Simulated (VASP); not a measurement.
## FeI2: cell size against the level of theory

How close do the usual functionals, with and without dispersion, come to the cell of FeI2? The levels: LDA, PBEsol, r2SCAN, r2SCAN + rVV10, vdW-DF-cx, rev-vdW-DF2 and BLYP + D3(BJ). The start is a cell from a database of measured crystal structures.

Main program and level: VASP 6.6.1; LDA, DFT+U (Fe d 4 eV), spin-polarised from a ferromagnetic start (one magnetic atom a cell); plane waves and PAW (Fe, I), in the first sound run; inputs show where later runs differ.

The database entry behind the starting cell has ideal inner coordinates that were not refined, so it need not match the best structure at ambient conditions.

## (1) The starting structure

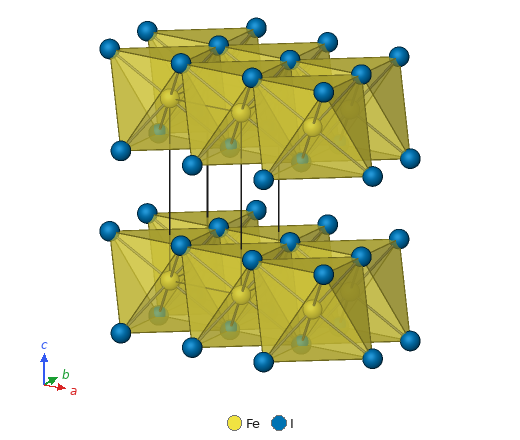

Start, viewed slightly off an axis; iron yellow, iodine blue. 2×1×1 cells are drawn. Some periodic images of atoms are drawn too.

## (2) Magnetic order: ferromagnetic

The properties of a magnet depend on its order, so a few collinear patterns are compared first on the cell as listed, beginning with all moments parallel. LDA, the lowest rung, knows the local density alone. A Hubbard U penalises fractional filling of the localised shell, which semilocal functionals favour.

INCAR

```
SYSTEM = FeI2
PREC = Accurate
ENCUT = 400
EDIFF = 1E-06
NELM = 100
ISMEAR = -1
SIGMA = 0.05
LREAL = .FALSE.
ALGO = Normal
GGA = CA
NBANDS = 20
ISPIN = 2
MAGMOM = 3 0 0
LDAU = .TRUE.
LDAUTYPE = 2
LDAUL = 2 -1
LDAUU = 4 0
LDAUJ = 0 0
LDAUPRINT = 1
LASPH = .TRUE.
LMAXMIX = 4
LORBIT = 11
LWAVE = .FALSE.
LCHARG = .FALSE.
KPAR = 8
ISIF = 2
```

POSCAR

```
FeI2
1.0
    4.0400000000      0.0000000000      0.0000000000
   -2.0200000000      3.4987426313      0.0000000000
    0.0000000000      0.0000000000      6.7500000000
Fe I
1 2
Direct
    0.0000000000      0.0000000000      0.0000000000
    0.3333333333      0.6666666667      0.2500000000
    0.6666666667      0.3333333333      0.7500000000
```

KPOINTS

```
Automatic mesh
0
Gamma
6 6 4
0 0 0
```

Potentials, in the order of the species: Fe and I (PBE family, release 64).

Launch:

```sh
mpirun -np 8 vasp_std
```

The log of the run:

```text
[banner, memory and clock lines left out]
running    8 mpi-ranks, on    1 nodes
 distrk:  each k-point on    1 cores,    8 groups
 distr:  one band on    1 cores,    1 groups

 POSCAR found type information on POSCAR FeI
 POSCAR found :  2 types and       3 ions
|                                                                             |
|           W    W    AA    RRRRR   N    N  II  N    N   GGGG   !!!           |
|           W    W   A  A   R    R  NN   N  II  NN   N  G    G  !!!           |
|           W    W  A    A  R    R  N N  N  II  N N  N  G       !!!           |
|           W WW W  AAAAAA  RRRRR   N  N N  II  N  N N  G  GGG   !            |
|           WW  WW  A    A  R   R   N   NN  II  N   NN  G    G                |
|           W    W  A    A  R    R  N    N  II  N    N   GGGG   !!!           |
|                                                                             |
|     For optimal performance we recommend to set                             |
|       NCORE = 2 up to number-of-cores-per-socket                            |
|     NCORE specifies how many cores store one orbital (NPAR=cpu/NCORE).      |
|     This setting can greatly improve the performance of VASP for DFT.       |
|     The default, NCORE=1 might be grossly inefficient on modern             |
|     multi-core architectures or massively parallel machines. Do your        |
|     Unfortunately you need to use the default for GW and RPA                |
|     calculations (for HF NCORE is supported but not extensively tested      |
|     yet).                                                                   |
|                                                                             |

|                                                                             |
|               ----> ADVICE to this user running VASP <----                  |
|                                                                             |
|     You enforced a specific xc type in the INCAR file but a different       |
|     [... a line on the potential file left out ...]
|     I HOPE YOU KNOW WHAT YOU ARE DOING!                                     |
|                                                                             |

 LDA part: xc-table for (Slater(with rela. corr.)+CA(PZ))
 , standard interpolation
 POSCAR, INCAR and KPOINTS ok, starting setup
 FFT: planning ... GRIDC
 FFT: planning ... GRID_SOFT
 FFT: planning ... GRID
 WAVECAR not read
 entering main loop
       N       E                     dE             d eps       ncg     rms          rms(c)
DAV:   1     0.120733763479E+03    0.12073E+03   -0.73196E+03  1928   0.755E+02
DAV:   2    -0.746779408846E+00   -0.12148E+03   -0.11397E+03  2004   0.181E+02
DAV:   3    -0.109933038420E+02   -0.10247E+02   -0.10119E+02  2544   0.629E+01
DAV:   4    -0.112784280228E+02   -0.28512E+00   -0.28491E+00  2564   0.108E+01
DAV:   5    -0.112824875633E+02   -0.40595E-02   -0.40591E-02  2448   0.125E+00    0.134E+01
DAV:   6    -0.106829847012E+02    0.59950E+00   -0.13185E+01  2284   0.653E+01    0.155E+01
DAV:   7    -0.106847830699E+02   -0.17984E-02   -0.19006E+00  2332   0.196E+01    0.580E+00
DAV:   8    -0.108317614873E+02   -0.14698E+00   -0.11729E+00  2892   0.424E+00    0.402E+00
DAV:   9    -0.112325830943E+02   -0.40082E+00   -0.19281E+00  2664   0.783E+00    0.235E+00
DAV:  10    -0.113320048329E+02   -0.99422E-01   -0.61605E-02  2400   0.403E+00    0.102E+00
DAV:  11    -0.113739040569E+02   -0.41899E-01   -0.30395E-02  2436   0.192E+00    0.388E-01
DAV:  12    -0.113766230828E+02   -0.27190E-02   -0.22974E-03  2564   0.540E-01    0.224E-01
DAV:  13    -0.113780273312E+02   -0.14042E-02   -0.80941E-04  2636   0.326E-01    0.666E-02
DAV:  14    -0.113781147422E+02   -0.87411E-04   -0.21191E-04  2796   0.154E-01    0.303E-02
DAV:  15    -0.113781352602E+02   -0.20518E-04   -0.23160E-05  2560   0.656E-02    0.120E-02
DAV:  16    -0.113781385855E+02   -0.33254E-05   -0.29666E-06  2056   0.159E-02    0.508E-03
DAV:  17    -0.113781389019E+02   -0.31636E-06   -0.56836E-07  1412   0.731E-03
   1 F= -.11378139E+02 E0= -.11378139E+02  d E =-.470666E-07  mag=     3.9999
```

Run time: 10 s. Hardware: 8 MPI ranks of AMD EPYC 9R14 (Zen 4), shared host; peak memory 1.7 GiB.

The logs omit lines about the potential files and the build; timing stands in the text.

Parts of OUTCAR (step 2):

```text
ion  position               nearest neighbor table
   1  0.000  0.000  0.000-   2 2.88   3 2.88   3 2.88   2 2.88   3 2.88   2 2.88
   2  0.333  0.667  0.250-   1 2.88   1 2.88   1 2.88
   3  0.667  0.333  0.750-   1 2.88   1 2.88   1 2.88

  LATTYP: Found a hexagonal cell.
 ALAT       =     4.0400000000
 C/A-ratio  =     1.6707920792

 Subroutine GETGRP returns: Found 12 space group operations
 (whereof 12 operations were pure point group operations)

The static configuration has the point symmetry D_3d.

 Found     24 irreducible k-points:

   k-points           NKPTS =     24   k-points in BZ     NKDIM =     24   number of bands    NBANDS=     20

   dimension x,y,z NGX =    28 NGY =   28 NGZ =   48
   dimension x,y,z NGXF=    56 NGYF=   56 NGZF=   96

   ENCUT  =  400.0 eV  29.40 Ry    5.42 a.u.   6.59  6.59 11.01*2*pi/ulx,y,z

   NELECT =      22.0000    total number of electrons

 k-points in reciprocal lattice and weights: Automatic mesh
   0.00000000  0.00000000  0.00000000       0.007
   0.16666667 -0.00000000  0.00000000       0.042
   0.33333333  0.00000000  0.00000000       0.042
   0.50000000  0.00000000  0.00000000       0.021
   0.16666667  0.16666667  0.00000000       0.042
   0.33333333  0.16666667  0.00000000       0.083
   0.33333333  0.33333333  0.00000000       0.014
   0.00000000  0.00000000  0.25000000       0.014
   0.16666667 -0.00000000  0.25000000       0.042
[...]
0.33333333  0.16666667  0.50000000       0.083
   0.33333333  0.33333333  0.50000000       0.014

atom =   1  type =  1  l = 2

 onsite density matrix

spin component  1

  0.9627  0.0000  0.0000 -0.0110  0.0000
  0.0000  0.9699 -0.0000 -0.0000 -0.0110
  0.0000 -0.0000  0.9490  0.0000  0.0000
 -0.0110 -0.0000  0.0000  0.9699 -0.0000
  0.0000 -0.0110  0.0000 -0.0000  0.9627

spin component  2

  0.0703 -0.0000 -0.0000 -0.0585 -0.0000
 -0.0000  0.0912 -0.0000  0.0000 -0.0585
 -0.0000 -0.0000  0.9278 -0.0000  0.0000
 -0.0585  0.0000 -0.0000  0.0912  0.0000
 -0.0000 -0.0585  0.0000  0.0000  0.0703

 occupancies and eigenvectors

  o =  0.0214  v =  0.0000  0.0000  0.0000  0.0000  0.0000  0.7667  0.0000 -0.0000  0.6420  0.0000      0.0000  0.0000  0.0000  0.0000  0.0000  0.0000  0.0000  0.0000  0.0000  0.0000
  o =  0.0214  v =  0.0000  0.0000  0.0000  0.0000  0.0000  0.0000 -0.6420  0.0000  0.0000 -0.7667      0.0000  0.0000  0.0000  0.0000  0.0000  0.0000  0.0000  0.0000  0.0000  0.0000
  o =  0.1401  v =  0.0000  0.0000  0.0000  0.0000  0.0000  0.6420 -0.0000 -0.0000 -0.7667 -0.0000      0.0000  0.0000  0.0000  0.0000  0.0000  0.0000  0.0000  0.0000  0.0000  0.0000
  o =  0.1401  v =  0.0000  0.0000  0.0000  0.0000  0.0000  0.0000  0.7667  0.0000  0.0000 -0.6420      0.0000  0.0000  0.0000  0.0000  0.0000  0.0000  0.0000  0.0000  0.0000  0.0000
  o =  0.9278  v =  0.0000  0.0000  0.0000  0.0000  0.0000  0.0000 -0.0000  1.0000 -0.0000  0.0000      0.0000  0.0000  0.0000  0.0000  0.0000  0.0000  0.0000  0.0000  0.0000  0.0000
  o =  0.9490  v = -0.0000 -0.0000  1.0000 -0.0000 -0.0000  0.0000  0.0000  0.0000  0.0000  0.0000      0.0000  0.0000  0.0000  0.0000  0.0000  0.0000  0.0000  0.0000  0.0000  0.0000
  o =  0.9547  v = -0.8098 -0.0000 -0.0000 -0.5867 -0.0000  0.0000  0.0000  0.0000  0.0000  0.0000      0.0000  0.0000  0.0000  0.0000  0.0000  0.0000  0.0000  0.0000  0.0000  0.0000
  o =  0.9547  v = -0.0000  0.5867  0.0000 -0.0000  0.8098  0.0000  0.0000  0.0000  0.0000  0.0000      0.0000  0.0000  0.0000  0.0000  0.0000  0.0000  0.0000  0.0000  0.0000  0.0000
  o =  0.9779  v = -0.5867  0.0000 -0.0000  0.8098 -0.0000  0.0000  0.0000  0.0000  0.0000  0.0000      0.0000  0.0000  0.0000  0.0000  0.0000  0.0000  0.0000  0.0000  0.0000  0.0000
  o =  0.9779  v =  0.0000  0.8098 -0.0000 -0.0000 -0.5867  0.0000  0.0000  0.0000  0.0000  0.0000      0.0000  0.0000  0.0000  0.0000  0.0000  0.0000  0.0000  0.0000  0.0000  0.0000

 average (electrostatic) potential at core
       1 -46.0521       2 -91.8372       3 -91.8372

 E-fermi :   3.8290

 spin component 1
 k-point     1 :       0.0000    0.0000    0.0000
  band No.  band energies     occupation
    ...
      9       2.6627      1.00000
     10       2.7366      1.00000
     11       2.7366      1.00000
     12       2.9225      1.00000
     13       2.9225      1.00000
     14       6.2185      0.00000
     15       7.6130      0.00000
     16       9.5654      0.00000
     17       9.5654      0.00000
     18      11.0952      0.00000
    ...

 k-point     2 :       0.1667   -0.0000    0.0000
  band No.  band energies     occupation
    ...
      9       1.4061      1.00000
     10       2.0357      1.00000
     11       2.2049      1.00000
     12       2.7485      1.00000
     13       3.0458      1.00000
     14       7.1817      0.00000
     15       8.2332      0.00000
     16       9.0931      0.00000
     17       9.9037      0.00000
     18      10.5510      0.00000
    ...

 k-point     3 :       0.3333    0.0000    0.0000
  band No.  band energies     occupation
    ...
      9       0.2226      1.00000
     10       0.7822      1.00000
     11       1.5566      1.00000
     12       2.5043      1.00000
     13       2.9648      1.00000
     14       6.6325      0.00000
     15       8.1827      0.00000
     16       8.8572      0.00000
     17       9.7612      0.00000
     18      10.3392      0.00000
    ...

 k-point     4 :       0.5000    0.0000    0.0000
  band No.  band energies     occupation
    ...
      9      -0.2998      1.00000
     10       0.5019      1.00000
     11       1.2833      1.00000
     12       2.1366      1.00000
     13       2.9038      1.00000
     14       6.2069      0.00000
     15       7.9925      0.00000
     16       8.4576      0.00000
     17       9.5468      0.00000
     18      10.6376      0.00000
    ...

 k-point     5 :       0.1667    0.1667    0.0000
  band No.  band energies     occupation
    ...
      9       0.6627      1.00000
     10       0.7221      1.00000
     11       2.1405      1.00000
     12       2.1723      1.00000
     13       2.7762      1.00000
     14       7.2011      0.00000
     15       8.8573      0.00000
     16       9.4314      0.00000
     17       9.8544      0.00000
     18       9.9245      0.00000
    ...

 k-point     6 :       0.3333    0.1667    0.0000
  band No.  band energies     occupation
    ...
      9       0.0101      1.00000
     10       0.6084      1.00000
     11       1.0921      1.00000
     12       1.9872      1.00000
     13       2.3123      1.00000
     14       6.4151      0.00000
     15       9.1073      0.00000
     16       9.1734      0.00000
     17       9.7078      0.00000
     18      10.6597      0.00000
    ...

  Total       -1.7600181     -1.7600181     -2.3248524      0.0000000     -0.0000000     -0.0000000
  in kB      -29.5549740    -29.5549740    -39.0399127      0.0000000     -0.0000000     -0.0000000
  external PRESSURE =     -32.7166203 kB  Pullay stress =       0.0000000 kB

  energy-cutoff  :      400.00
  volume of cell :       95.41
      direct lattice vectors                 reciprocal lattice vectors
     4.040000000  0.000000000  0.000000000     0.247524752  0.142908482  0.000000000
    -2.020000000  3.498742631  0.000000000     0.000000000  0.285816965  0.000000000
     0.000000000  0.000000000  6.750000000     0.000000000  0.000000000  0.148148148

 POSITION                                       TOTAL-FORCE (eV/Angst)
 -----------------------------------------------------------------------------------
      0.00000      0.00000      0.00000         0.000000      0.000000      0.000000
     -0.00000      2.33250      1.68750         0.000000      0.000000     -0.639833
      2.02000      1.16625      5.06250        -0.000000     -0.000000      0.639833
 -----------------------------------------------------------------------------------
    total drift:                               -0.000000     -0.000000     -0.000000

  FREE ENERGIE OF THE ION-ELECTRON SYSTEM (eV)
  ---------------------------------------------------
  free  energy   TOTEN  =       -11.3781389019 eV

  energy  without entropy=      -11.3781388548  energy(sigma->0) =      -11.37813888

 total charge
# of ion       s       p       d       tot
------------------------------------------
    1        0.296   0.264   6.048   6.608
    2        1.514   2.750   0.019   4.284
    3        1.514   2.750   0.019   4.284
--------------------------------------------------
tot          3.324   5.765   6.086  15.175

 magnetization (x)
# of ion       s       p       d       tot
------------------------------------------
    1        0.027   0.020   3.559   3.606
    2        0.006   0.087   0.002   0.095
    3        0.006   0.087   0.002   0.095
--------------------------------------------------
tot          0.039   0.195   3.563   3.796

[... 6 further parts left out ...]
```

The gap is read on the k-mesh alone, so it is an upper bound where the band edges lie off the mesh. Direct gaps are counted within one spin. The valence top and the conduction bottom belong to opposite spins. The PAW data sets were made with PBE, though LDA sets exist; this is a small mismatch. At this level the cell is under a tension of 3.3 GPa, so at these settings it is away from equilibrium.

This step gave:

* SCF cycles: 17
* electrons: 22
* bands: 20
* irreducible k-points: 24
* symmetry operations: 12
* free energy (TOTEN): -11.38 eV
* Fermi energy: 3.829 eV
* pressure: -3.272 GPa
* moment of the cell, from the last line of the log: 4.000 μB
* metallic: no
* valence top at k: 0, 0, 0.5
* conduction bottom at k: 0.5, 0, 0
* least direct gap on the k-mesh, within one spin: 2.068 eV
* gap on the k-mesh: 1.513 eV

Spin moment in the PAW sphere by atom:

```tsv
atom	spin moment in the PAW sphere (μB)
Fe1	3.61
I2	0.10
I3	0.10
```

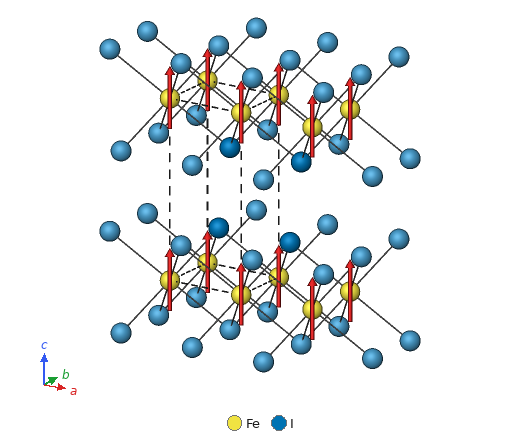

Spin moment in the PAW sphere as arrows, the longest 3.61 μB. Up and down stand for the sign. Arrows give size and sign along the axis of quantisation, drawn up and down the page. 2×1×1 cells are drawn. Some periodic images of atoms are drawn too.

Force by atom:

```tsv
atom	x (eV/Å)	y (eV/Å)	z (eV/Å)	size
Fe1	0.000	0.000	0.000	0.000
I2	0.000	0.000	-0.640	0.640
I3	0.000	0.000	0.640	0.640
```

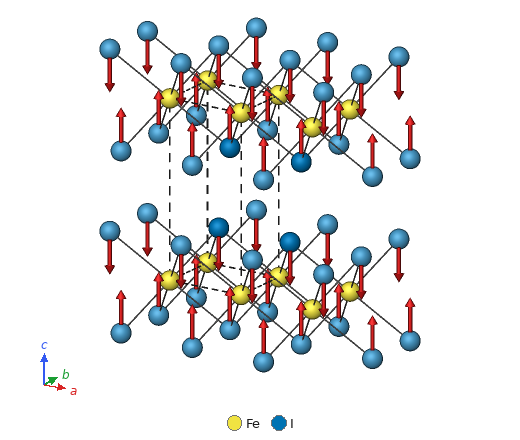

Force as arrows, the longest 0.640 eV/Å. 2×1×1 cells are drawn. Some periodic images of atoms are drawn too.

The run ends ferromagnetic with a largest moment of 3.61 μB, and the mesh shows a gap of 1.51 eV.

(Continued in part 2 of 7.)

[Lines on the potential files, build, host, timing and source positions are cut from VASP's logs without a mark.]

[Logs are printed without paths, hosts, clocks, repeated set-up lines and the standing remarks that a program may print on its own settings, such as how far it seeks lower states.]

[Hosts, paths, dates, database ids (printed as entryN), source tags and the programs' standing remarks are cut or masked in the printed files.]

[A measured line is paired with the nearest computed mode of its activity, which favours agreement.]

[In band tables of VASP the shares of atoms and orbitals are scaled to a sum of 1 inside the atoms' spheres.]
